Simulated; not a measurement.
# Atoms in Nb₃Br₈

Nb₃Br₈, trigonal, space group R3̄m (No. 166), a = 7.133 Å and c = 41.058 Å. The picture shows the structure after relaxing cell and atoms with r²SCAN.

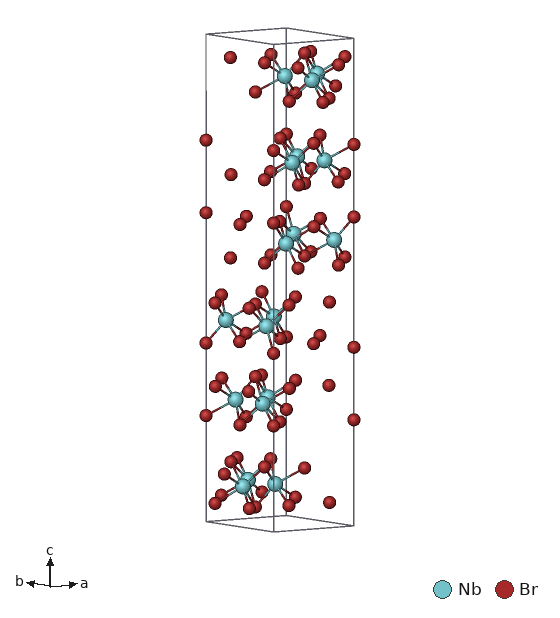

The frame is the conventional cell. Atoms beyond the cell are drawn where they complete the neighbours of those inside.

Each Nb has six Br neighbours, five at 2.57–2.71 Å and one at 2.84 Å. The bonds drawn link the atoms into layers; none run from one layer to the next.

With 6 formula units in a cell of 1808.9 Å³ the density is 5.06 g/cm³.

Cost of the run (cell relaxation, r2SCAN, spin-polarised, Nb3Br8, 22 atoms, k-mesh 7×7×7, cutoff 500 eV): 23 min of wall time on 4 threads of Arm Neoverse V1, shared host.
